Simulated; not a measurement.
**Si3N4 (Fd-3m): band gap by G0W0 on PBE**

How far does one-shot GW move the PBE gap of Si3N4 (Fd-3m)?

Method: PBE, then G0W0 on it, plane waves, PAW.

**What was measured.**

- Gap 4.3 ± 0.25 eV: gap from soft X-ray absorption and emission edges; soft X-ray absorption and emission spectroscopy; powder (earlier literature measurement) (quoted in “Photoluminescence and electronic transitions in cubic silicon nitride”, 2016, pmc:4698759).

This is a report of a sequence of runs, with most program output left out.

**1. Starting point**

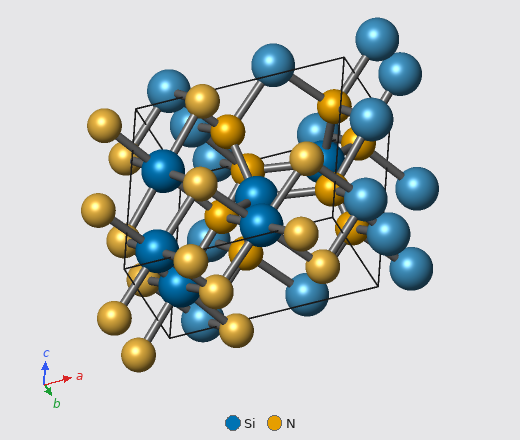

Start, viewed from a free direction; silicon blue, nitrogen orange. Some periodic images of atoms are drawn too.

As a file:

```cif
data_structure
_symmetry_space_group_name_H-M 'P 1'
_symmetry_Int_Tables_number 1
_cell_length_a 5.5065
_cell_length_b 5.5065
_cell_length_c 5.5065
_cell_angle_alpha 60.000
_cell_angle_beta 60.000
_cell_angle_gamma 60.000
_cell_volume 118.07
loop_
_atom_site_label
_atom_site_type_symbol
_atom_site_fract_x
_atom_site_fract_y
_atom_site_fract_z
_atom_site_occupancy
Si1 Si 0.12500 0.12500 0.62500 1
Si2 Si 0.12500 0.62500 0.12500 1
Si3 Si 0.62500 0.12500 0.12500 1
Si4 Si 0.12500 0.12500 0.12500 1
Si5 Si 0.75000 0.75000 0.75000 1
Si6 Si 0.50000 0.50000 0.50000 1
N7 N 0.36756 0.36756 0.36756 1
N8 N 0.35269 0.88244 0.88244 1
N9 N 0.88244 0.88244 0.35269 1
N10 N 0.88244 0.35269 0.88244 1
N11 N 0.36756 0.36756 0.89731 1
N12 N 0.36756 0.89731 0.36756 1
N13 N 0.88244 0.88244 0.88244 1
N14 N 0.89731 0.36756 0.36756 1
```

The cell and positions are those that the Materials Project relaxed with its own functionals (PBE, PBE+U or r2SCAN), kept fixed. This is not the form that Si3N4 usually takes at ambient conditions. The default PAW set here is soft_2. Its files were made with PBE.

**2. Bands along the symmetry lines**

The cheap functional maps the bands first; the places of the edges decide which points the dearer methods must see.

This step: DFT, PBE, plane waves, PAW.

input.yaml

```yaml
crystal:
  lattice:
    - [0.0, 3.893718, 3.893718]
    - [3.893718, 0.0, 3.893718]
    - [3.893718, 3.893718, 0.0]
  atoms:
    - { symbol: Si, position: [0.125, 0.125, 0.625] }
    - { symbol: Si, position: [0.125, 0.625, 0.125] }
    - { symbol: Si, position: [0.625, 0.125, 0.125] }
    - { symbol: Si, position: [0.125, 0.125, 0.125] }
    - { symbol: Si, position: [0.75, 0.75, 0.75] }
    - { symbol: Si, position: [0.5, 0.5, 0.5] }
    - { symbol: "N", position: [0.367563, 0.367563, 0.367563] }
    - { symbol: "N", position: [0.352689, 0.882437, 0.882437] }
    - { symbol: "N", position: [0.882437, 0.882437, 0.352689] }
    - { symbol: "N", position: [0.882437, 0.352689, 0.882437] }
    - { symbol: "N", position: [0.367563, 0.367563, 0.897311] }
    - { symbol: "N", position: [0.367563, 0.897311, 0.367563] }
    - { symbol: "N", position: [0.882437, 0.882437, 0.882437] }
    - { symbol: "N", position: [0.897311, 0.367563, 0.367563] }
kpoints:
  mp_grid: { grid: [6, 6, 6] }
  band_path:
    path:
      - [[0.0, 0.0, 0.0], [0.5, 0.0, 0.5], [0.625, 0.25, 0.625]]
      - [[0.375, 0.375, 0.75], [0.0, 0.0, 0.0], [0.5, 0.5, 0.5], [0.5, 0.25, 0.75], [0.5, 0.0, 0.5]]
    npoints: 10
hamiltonian:
  xc: pbe
scf:
  occupations: { method: fermi_dirac, width: 0.02 }
  n_extra_bands: 8
output:
  eigenvalues: true
  forces: true
  stress: true
```

Run with:

```console
> dft run input.yaml --threads 24 --pin off --max-ram 82944MiB --backend cuda --events-out ev --progress --plain --runs-dir out --devices 1 --max-vram 78GiB
```

Wall time 1.1 s (1 × NVIDIA GB200 (shared by 2 runs) with 24 threads of Arm Neoverse V2, shared host); peak memory 1.1 GiB.

Numbers from this step:

* pressure: 0.1998 GPa
* filled bands: 32
* gap: 3.344 eV
* valence top at: k = (0.000, 0.167, -0.167)
* conduction bottom at: Γ
* least direct gap: 3.385 eV

The gap is indirect, with the least direct gap 0.04 eV higher.

The electronic bands at the labelled points (eV, zero at the top of the highest nominally filled band):

```
    point  band 29  band 30  band 31  band 32  band 33  band 34  band 35  band 36
        Γ    -0.16    -0.04    -0.04    -0.04     3.34     3.34     3.34     4.88
        X    -1.10    -1.10    -0.43    -0.43     6.63     6.63     6.95     6.95
        U    -1.45    -1.20    -0.96    -0.22     6.19     6.65     6.92     7.13
jump to K    -1.45    -1.20    -0.96    -0.22     6.19     6.65     6.92     7.13
        Γ    -0.16    -0.04    -0.04    -0.04     3.34     3.34     3.34     4.88
        L    -0.47    -0.47    -0.34    -0.34     4.92     5.77     5.77     6.24
        W    -1.05    -1.05    -0.73    -0.73     6.64     6.64     7.15     7.15
        X    -1.10    -1.10    -0.43    -0.43     6.63     6.63     6.95     6.95
```

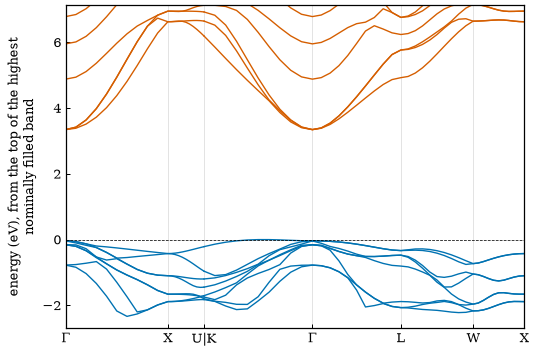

Electronic bands along the path; lines of filled and empty bands in two colours.

**3. The quasiparticle correction**

G0W0 replaces the xc potential by the self-energy, built once from these orbitals. Only a window of levels is corrected, while the sums run over the empty bands that the input names.

This step: G0W0 on PBE, plane waves, PAW.

input.yaml, the sections that differ from step 2:

```yaml
kpoints:
  mp_grid: { grid: [4, 4, 4] }
scf:
  occupations: { method: fixed }
gw:
  n_empty_bands: 542
  ecut_chi: 160.0
  qp_bands: [v4, c4]
  qp_kpoints: band_edges
  screening: { model: contour_deformation }
# crystal, hamiltonian: as in step 2
# output: removed
```

Elapsed: 6.4 s, on 1 × NVIDIA GB200 (shared by 2 runs) with 24 threads; peak memory 2 GiB.

Numbers from this step:

- bands summed: 574
- RPA ε∞ on this mesh (eigenvalues): 5.067, 5.067, 5.067
- plane waves in the screening matrix: 537
- q-points in the mesh: 64
- G0W0 gap on the mesh: 4.716 eV
- k of the valence top: 0, 0.25, -0.25
- k of the conduction bottom: 0, 0, 0
- starting gap on the mesh: 3.372 eV
- Z at the valence top: 0.7993
- Z at the conduction bottom: 0.8357
- least direct G0W0 gap on the computed points: 4.738 eV

The gap on the mesh goes from 3.37 eV to 4.72 eV, a correction of +1.34 eV. Between the two edge states, bare exchange in place of the xc potential would open the gap by 8.60 eV, and correlation takes back 7.26 eV. The start differs from the 3.34 eV found before because this mesh misses an edge.

Limits: finite bands, cutoff and mesh. v1 is the top filled band, c1 the lowest empty one. The levels before and after the correction (eV, zero at the valence-band top of each column):

```csv
,conduction bottom,valence top
Kohn-Sham,3.37,0.00
G0W0,4.72,0.00
```

```csv
,level,occupation,energy (eV)
Kohn-Sham,Γ v3-v1,2,-0.012
Kohn-Sham,Γ c1-c3,0,3.372
Kohn-Sham,(0 0.25 -0.25) v3,2,-0.933
Kohn-Sham,(0 0.25 -0.25) v2,2,-0.844
Kohn-Sham,(0 0.25 -0.25) v1,2,0.000
Kohn-Sham,(0 0.25 -0.25) c1,0,5.088
Kohn-Sham,(0 0.25 -0.25) c2,0,5.595
Kohn-Sham,(0 0.25 -0.25) c3,0,5.877
G0W0,Γ v3-v1,2,-0.022
G0W0,Γ c1-c3,0,4.716
G0W0,(0 0.25 -0.25) v3,2,-1.044
G0W0,(0 0.25 -0.25) v2,2,-0.940
G0W0,(0 0.25 -0.25) v1,2,0.000
G0W0,(0 0.25 -0.25) c1,0,6.518
G0W0,(0 0.25 -0.25) c2,0,7.091
G0W0,(0 0.25 -0.25) c3,0,7.343
```

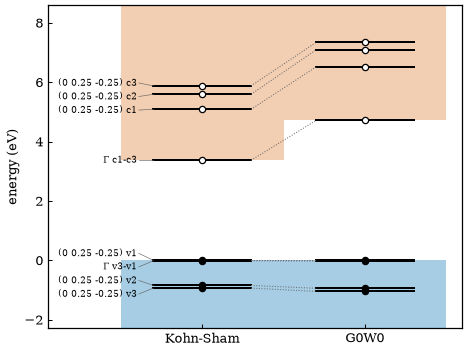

Levels before and after the correction. Shaded: valence and conduction bands. Filled marks are occupied levels, open marks empty ones.

Mean over the mesh in bins of 0.25 1/Å. Static inverse dielectric function, diagonal against length of q+G:

| length of q+G (Å⁻¹) | static inverse dielectric function, diagonal |
| --- | --- |
| 0.35 | 0.222 |
| 0.51 | 0.240 |
| 0.96 | 0.323 |
| 1.25 | 0.383 |
| 1.76 | 0.495 |
| 2.02 | 0.550 |
| 2.49 | 0.640 |
| 2.75 | 0.686 |
| 3.25 | 0.760 |
| 3.49 | 0.790 |
| 3.99 | 0.840 |
| 4.25 | 0.862 |
| 4.76 | 0.899 |
| 5.00 | 0.915 |
| 5.50 | 0.942 |
| 5.75 | 0.953 |
| 6.25 | 0.970 |
| 6.43 | 0.974 |

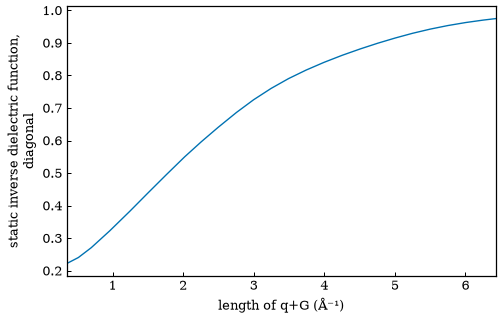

Static inverse dielectric function, diagonal, plotted against length of q+G.

The parts of the quasiparticle energy at the two band edges (eV; QP = start + Σx + Σc − Vxc):

| run | edge | start | Σx | Σc | Vxc | Z | QP |
| --- | --- | --- | --- | --- | --- | --- | --- |
| G0W0 | valence top | 10.95 | -22.34 | 3.00 | -18.55 | 0.80 | 10.16 |
| G0W0 | conduction bottom | 14.32 | -8.56 | -4.26 | -13.37 | 0.84 | 14.87 |

The mesh misses an edge: the PBE gap is 3.37 eV on it and 3.34 eV over path and its own mesh together. Taking the shift of +1.34 eV as rigid gives 4.69 eV for the zone.

**4. What came out**

```yaml
pbe_gap: 3.34 eV, indirect (only 41 meV under the direct gap)
g0w0_gap_on_the_mesh: 4.72 eV, from k = (0.000, 0.250, -0.250) to k = Γ
g0w0_gap_over_the_zone_rigid_shift: 4.69 eV
gw_settings: 4×4×4 mesh, 542 empty bands, screening to 160 eV
known_limits: not at the basis limit
```

In words: The correction moves the gap on the mesh from 3.37 eV to 4.72 eV (+1.34 eV): the valence edge shifts by −0.79 eV and the conduction edge by +0.55 eV on the run's own scale. Z is 0.80 and 0.84 at the edges, as usual for well-defined quasiparticles. The GW step took 6.4 s, about 5.8 times the 1.1 s of the PBE step. The run is at finite bands, cutoff and mesh; with a second rung (284 bands and 96 eV gave 4.52 eV, 574 bands and 160 eV 4.72 eV), a line in one over the bands estimates the limit at 4.91 eV on this mesh. Against experiment, by G0W0@PBE: the gap of 4.69 eV lies +0.39 eV from the measured 4.3 ± 0.25 eV (electronic, quoted 2016). The step to the limit would move the fundamental gap by +0.19 eV. The calculation has static nuclei and no excitons; a measured gap holds zero-point and thermal motion, which mostly lowers it.

[Paths, hosts, dates, memory and timing lines, banners, echoed tables and standing remarks are left out of the program output.]

[Logs are printed without paths, hosts, clocks, repeated set-up lines and the standing remarks that a program may print on its own settings, such as how far it seeks lower states.]

[Runs of the session that timed out or met a known fault of the program may be left out.]

[Cells called generated may have been cut or substituted from an entry of the Crystallography Open Database or the Materials Project.]

[Hosts, paths, dates, database ids (printed as entryN), source tags and the programs' standing remarks are cut or masked in the printed files.]
